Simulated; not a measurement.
# C6H6: a spread of methods and bases

How do the results and run time of C6H6 respond when the settings are drawn wide?

The runs use an electronic-structure code, Gaussian basis; the settings change from run to run.

## 1. The molecule

The geometry comes from an earlier relaxation with PBE0-D4 in a triple-zeta def2 set; it is a stationary point, not always the lowest conformer.

12 atoms, charge 0, spin multiplicity 1.

Atoms are counted from 1 here; the program's logs count them from 0.

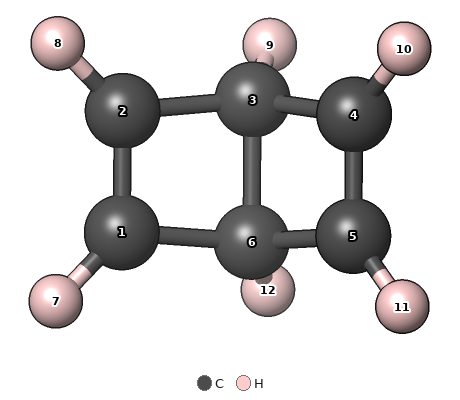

The geometry (carbon dark grey, hydrogen pink); atoms are numbered from 1 in the order of the file.

Geometry (Å):

```xyz
12

C    -0.74974   -1.25817    0.22577
C     0.38784   -1.11473    0.90567
C     0.43450    0.39302    0.73377
C     1.01129    0.92172   -0.56730
C    -0.12642    0.77849   -1.24703
C    -0.89836    0.22497   -0.06265
H    -1.33838   -2.11598   -0.07688
H     1.07761   -1.81136    1.36701
H     0.48214    1.02172    1.62322
H     2.01126    1.23832   -0.83886
H    -0.40495    0.93403   -2.28247
H    -1.80978    0.73277    0.25375
```

## 2. r2SCAN/cc-pVTZ-DK

This run has rVV10 dispersion.

in.yaml

```yaml
crystal:
  periodic: [false, false, false]
  atoms:
    - {symbol: C, position_ang: [-0.749738, -1.258171, 0.225772]}
    - {symbol: C, position_ang: [0.387836, -1.114728, 0.905668]}
    - {symbol: C, position_ang: [0.434499, 0.393022, 0.733766]}
    - {symbol: C, position_ang: [1.011286, 0.921716, -0.567301]}
    - {symbol: C, position_ang: [-0.126416, 0.778491, -1.247029]}
    - {symbol: C, position_ang: [-0.898364, 0.224972, -0.062650]}
    - {symbol: H, position_ang: [-1.338378, -2.115978, -0.076879]}
    - {symbol: H, position_ang: [1.077611, -1.811361, 1.367008]}
    - {symbol: H, position_ang: [0.482138, 1.021720, 1.623220]}
    - {symbol: H, position_ang: [2.011260, 1.238320, -0.838858]}
    - {symbol: H, position_ang: [-0.404951, 0.934031, -2.282473]}
    - {symbol: H, position_ang: [-1.809784, 0.732766, 0.253754]}
basis:
  gaussian: {orbitals: cc-pVTZ-DK}
hamiltonian: {xc: {name: r2SCAN}, dispersion: rvv10}
```

Command:

```console
$ dft run in.yaml --threads 4 --pin off --events-out ev --progress --plain --max-ram 10444MiB
```

Output:

```text
Functional definition: r2SCAN+rVV10
  name "r2SCAN+rVV10"
  cite "Furness, Kaplan, Ning, Perdew & Sun, J. Phys. Chem. Lett. 11, 8208 (2020) doi:10.1021/acs.jpclett.0c02405"
  cite "Furness, Kaplan, Ning, Perdew & Sun, J. Phys. Chem. Lett. 11, 9248 (2020) doi:10.1021/acs.jpclett.0c03077"
  cite "Vydrov & Van Voorhis, J. Chem. Phys. 133, 244103 (2010) doi:10.1063/1.3521275"
  cite "Sabatini, Gorni & de Gironcoli, Phys. Rev. B 87, 041108(R) (2013) doi:10.1103/PhysRevB.87.041108"
  cite "Ning et al., Phys. Rev. B 106, 075422 (2022) doi:10.1103/PhysRevB.106.075422"
  parent "r2scan"
  parameter k0 = 0.174
  parameter k1 = 0.065
  parameter a1 = 4.9479
  exchange = r2scan_x(k0 = k0, k1 = k1, a1 = a1)
  correlation = r2scan_c + rvv10(11.95, 0.0093)
1350 factors; their error is unknown
mean field evaluation 1: about -6303.5848 eV, gradient 6.9e1 eV
mean field evaluation 2: about -6288.9820 eV, gradient 1.1e2 eV
mean field evaluation 4: about -6315.1785 eV, gradient 4.9e0 eV
mean field evaluation 8: about -6315.2443 eV, gradient 6.1e-2 eV
mean field evaluation 16: about -6315.2112 eV, gradient 4.5e-4 eV
mean field -6315.21116136 eV, -232.0797295761 hartree, gradient 3.1e-5 eV, S^2 0.000000; 0 other end points of the search recorded, 0 dependent functions left out
reference -6315.21117309 eV, -232.0797300071 hartree; 21, 21 occupied and 243, 243 virtual orbitals, 1350 factors
Total energy: -6315.21117309 eV, -232.0797300071 hartree
Relativity: scalar
```

It took 5.5 s on 4 threads of Intel Xeon at 2.80GHz, shared host; peak memory 0.46 GiB.

## 3. wB97X/def2-TZVPD

This run has coordinates scaled by 0.96, finite nuclei, a point charge of 0.50 e beside it, relativity set to scalar, high accuracy.

in.yaml

```yaml
crystal:
  periodic: [false, false, false]
  atoms:
    - {symbol: C, position_ang: [-0.719748, -1.207844, 0.216741]}
    - {symbol: C, position_ang: [0.372323, -1.070139, 0.869441]}
    - {symbol: C, position_ang: [0.417119, 0.377301, 0.704416]}
    - {symbol: C, position_ang: [0.970835, 0.884847, -0.544609]}
    - {symbol: C, position_ang: [-0.121359, 0.747352, -1.197147]}
    - {symbol: C, position_ang: [-0.862429, 0.215973, -0.060144]}
    - {symbol: H, position_ang: [-1.284843, -2.031339, -0.073803]}
    - {symbol: H, position_ang: [1.034507, -1.738906, 1.312328]}
    - {symbol: H, position_ang: [0.462852, 0.980851, 1.558291]}
    - {symbol: H, position_ang: [1.930809, 1.188787, -0.805304]}
    - {symbol: H, position_ang: [-0.388753, 0.896670, -2.191174]}
    - {symbol: H, position_ang: [-1.737393, 0.703456, 0.243604]}
basis:
  gaussian: {orbitals: def2-TZVPD, nuclear_model: gaussian, point_charges: [{charge: 0.50, position_ang: [5.965, 0.890, 0.664]}]}
hamiltonian: {xc: {name: wB97X}, pseudopotentials: {relativity: scalar}}
accuracy: high
```

Same command.

Output, shortened:

```text
Functional definition: wB97X
  name "wB97X"
  cite "Chai & Head-Gordon, J. Chem. Phys. 128, 084106 (2008) doi:10.1063/1.2834918"
  cite "Becke, J. Chem. Phys. 107, 8554 (1997) doi:10.1063/1.475007"
[...]
  # The coefficients of nought are those of the uniform gas.
[...]
      + exact_x_lr(omega)
[...]
      + integral(e_c_pw_opposite_spin*poly(b97_u_opposite, 1, cos1, cos2, cos3, cos4))
4454 factors; integrals over basis functions are off by at most 3.7e-9 eV
577 factors; integrals over basis functions are off by at most 2.1e-9 eV
[...]
mean field -6318.39514741 eV, -232.1967389054 hartree, gradient 5.4e-8 eV, S^2 0.000000; 0 other end points of the search recorded, 0 dependent functions left out
reference -6318.39514325 eV, -232.1967387525 hartree; 21, 21 occupied and 255, 255 virtual orbitals, 4454 factors
Total energy: -6318.39514325 eV, -232.1967387525 hartree
Relativity: scalar
```

Run time: 34 s. Hardware: 4 threads of Intel Xeon at 2.80GHz, shared host; peak memory 2.4 GiB.

## 4. PBEsol/def2-TZVPD

Set apart from the defaults: the search for lower states set to light.

in.yaml

```yaml
crystal:
  periodic: [false, false, false]
  atoms:
    - {symbol: C, position_ang: [-0.749738, -1.258171, 0.225772]}
    - {symbol: C, position_ang: [0.387836, -1.114728, 0.905668]}
    - {symbol: C, position_ang: [0.434499, 0.393022, 0.733766]}
    - {symbol: C, position_ang: [1.011286, 0.921716, -0.567301]}
    - {symbol: C, position_ang: [-0.126416, 0.778491, -1.247029]}
    - {symbol: C, position_ang: [-0.898364, 0.224972, -0.062650]}
    - {symbol: H, position_ang: [-1.338378, -2.115978, -0.076879]}
    - {symbol: H, position_ang: [1.077611, -1.811361, 1.367008]}
    - {symbol: H, position_ang: [0.482138, 1.021720, 1.623220]}
    - {symbol: H, position_ang: [2.011260, 1.238320, -0.838858]}
    - {symbol: H, position_ang: [-0.404951, 0.934031, -2.282473]}
    - {symbol: H, position_ang: [-1.809784, 0.732766, 0.253754]}
basis:
  gaussian: {orbitals: def2-TZVPD}
hamiltonian: {xc: {name: PBEsol}}
scf: {lower_state_search: light}
```

Launched as before.

Output:

```text
Functional definition: PBEsol
  name "PBEsol"
  cite "Perdew et al., Phys. Rev. Lett. 100, 136406 (2008) doi:10.1103/PhysRevLett.100.136406"
  cite "Perdew, Burke & Ernzerhof, Phys. Rev. Lett. 77, 3865 (1996) doi:10.1103/PhysRevLett.77.3865"
  parent pbesol
  exchange = pbesol_x
  correlation = pbesol_c
1350 factors; their error is unknown
mean field evaluation 1: about -6267.2755 eV, gradient 7.9e1 eV
mean field evaluation 2: about -6218.3354 eV, gradient 1.6e2 eV
mean field evaluation 4: about -6282.8453 eV, gradient 1.0e1 eV
mean field evaluation 8: about -6283.0751 eV, gradient 1.4e-1 eV
mean field evaluation 16: about -6283.0093 eV, gradient 3.7e-4 eV
mean field -6283.00928131 eV, -230.8963323117 hartree, gradient 1.8e-5 eV, S^2 0.000000; 0 other end points of the search recorded, 0 dependent functions left out
reference -6283.00933388 eV, -230.8963342435 hartree; 21, 21 occupied and 255, 255 virtual orbitals, 1350 factors
Total energy: -6283.00933388 eV, -230.8963342435 hartree
```

Wall time 2.8 s (4 threads of Intel Xeon at 2.80GHz, shared host); peak memory 0.46 GiB.

## 5. CAM-B3LYP/def2-SVP

Set apart from the defaults: D3(BJ) dispersion.

Changes to in.yaml since step 4:

```diff
@@ -16,4 +16,4 @@
 basis:
-  gaussian: {orbitals: def2-TZVPD}
-hamiltonian: {xc: {name: PBEsol}}
-scf: {lower_state_search: light}
+  gaussian: {orbitals: def2-SVP}
+hamiltonian: {xc: {name: CAM-B3LYP}, dispersion: d3bj}
+output: {forces: true}
```

Same command.

Output, shortened:

```text
Functional definition: CAM-B3LYP
  name "CAM-B3LYP"
  cite "Yanai, Tew & Handy, Chem. Phys. Lett. 393, 51 (2004) doi:10.1016/j.cplett.2004.06.011"
  cite "Iikura, Tsuneda, Yanai & Hirao, J. Chem. Phys. 115, 3540 (2001) doi:10.1063/1.1383587"
  cite "Becke, Phys. Rev. A 38, 3098 (1988) doi:10.1103/PhysRevA.38.3098"
  cite "Lee, Yang & Parr, Phys. Rev. B 37, 785 (1988) doi:10.1103/PhysRevB.37.785"
  cite "Vosko, Wilk & Nusair, Can. J. Phys. 58, 1200 (1980) doi:10.1139/p80-159"
[...]
  # Exact exchange under (alpha + beta erf(omega r))/r, Becke's under what is left of 1/r.
[...]
1189 factors; integrals over basis functions are off by at most 1.4e-3 eV
300 factors; integrals over basis functions are off by at most 6.2e-6 eV
[...]
mean field -6307.84540579 eV, -231.8090430517 hartree, gradient 1.6e-5 eV, S^2 0.000000; 0 other end points of the search recorded, 0 dependent functions left out
[...]
Atom 2 at     0.434499     0.393022     0.733766 Å, force    -0.025795    -0.064230    -0.096806 eV/Å
Atom 3 at     1.011286     0.921716    -0.567301 Å, force     0.012207     0.005280     0.061096 eV/Å
Atom 4 at    -0.126416     0.778491    -1.247029 Å, force    -0.059435    -0.006148     0.017648 eV/Å
Atom 5 at    -0.898364     0.224972    -0.062650 Å, force     0.108362    -0.044440    -0.018272 eV/Å
Atom 6 at    -1.338378    -2.115978    -0.076879 Å, force    -0.172274    -0.258471    -0.078831 eV/Å
Atom 7 at     1.077611    -1.811361     1.367008 Å, force     0.194835    -0.212332     0.140661 eV/Å
Atom 8 at     0.482138     1.021720     1.623220 Å, force     0.009921     0.184104     0.258204 eV/Å
Atom 9 at     2.011260     1.238320    -0.838858 Å, force     0.291006     0.102217    -0.086914 eV/Å
Atom 10 at    -0.404951     0.934031    -2.282473 Å, force    -0.076010     0.056162    -0.306474 eV/Å
Atom 11 at    -1.809784     0.732766     0.253754 Å, force    -0.263392     0.149278     0.095386 eV/Å
Dipole moment:     0.002349    -0.003084    -0.003270 e Å
```

Wall time 1.9 s (4 threads of Intel Xeon at 2.80GHz, shared host); peak memory 0.46 GiB.

Largest force 0.321 eV/Å, dipole 0.02 D.

## 6. B97M-V/def2-TZVPP

Options: coordinates scaled by 0.92.

in.yaml

```yaml
crystal:
  periodic: [false, false, false]
  atoms:
    - {symbol: C, position_ang: [-0.689759, -1.157517, 0.207710]}
    - {symbol: C, position_ang: [0.356809, -1.025550, 0.833214]}
    - {symbol: C, position_ang: [0.399739, 0.361580, 0.675065]}
    - {symbol: C, position_ang: [0.930383, 0.847979, -0.521917]}
    - {symbol: C, position_ang: [-0.116303, 0.716212, -1.147266]}
    - {symbol: C, position_ang: [-0.826495, 0.206974, -0.057638]}
    - {symbol: H, position_ang: [-1.231308, -1.946700, -0.070728]}
    - {symbol: H, position_ang: [0.991402, -1.666452, 1.257648]}
    - {symbol: H, position_ang: [0.443567, 0.939982, 1.493362]}
    - {symbol: H, position_ang: [1.850359, 1.139254, -0.771749]}
    - {symbol: H, position_ang: [-0.372555, 0.859309, -2.099875]}
    - {symbol: H, position_ang: [-1.665001, 0.674145, 0.233454]}
basis:
  gaussian: {orbitals: def2-TZVPP}
hamiltonian: {xc: {name: B97M-V}}
```

Same command.

Output, shortened:

```text
Functional definition: B97M-V
  name "B97M-V"
  cite "Mardirossian & Head-Gordon, J. Chem. Phys. 142, 074111 (2015) doi:10.1063/1.4907719"
  cite "Becke, J. Chem. Phys. 107, 8554 (1997) doi:10.1063/1.475007"
  cite "Vydrov & Van Voorhis, J. Chem. Phys. 133, 244103 (2010) doi:10.1063/1.3521275"
  # Of w^i u^j: cxij and so on, Table III.
[...]
  gx(w, u) = cx00 + cx01*u + cx02*u^2 + (cx10 + cx11*u)*w
  gss(w, u) = css00 + css02*u^2 + css10*w + (css32*w^3 + css42*w^4)*u^2
  gos(w, u) = cos00 + cos01*u + cos03*u^3 + cos10*w + cos32*w^3*u^2
[...]
      + integral(e_c_pw_mod_opposite_spin*gos(b97_w_opposite, b97_u_opposite)) + vv10(b, c)
1434 factors; their error is unknown
[...]
mean field -6315.94590627 eV, -232.1067309536 hartree, gradient 2.3e-5 eV, S^2 0.000000; 0 other end points of the search recorded, 0 dependent functions left out
reference -6315.94596459 eV, -232.1067330969 hartree; 21, 21 occupied and 249, 249 virtual orbitals, 1434 factors
Total energy: -6315.94596459 eV, -232.1067330969 hartree
```

Wall time 8.5 s (4 threads of Intel Xeon at 2.80GHz, shared host); peak memory 0.46 GiB.

[end of part 1 of 2]
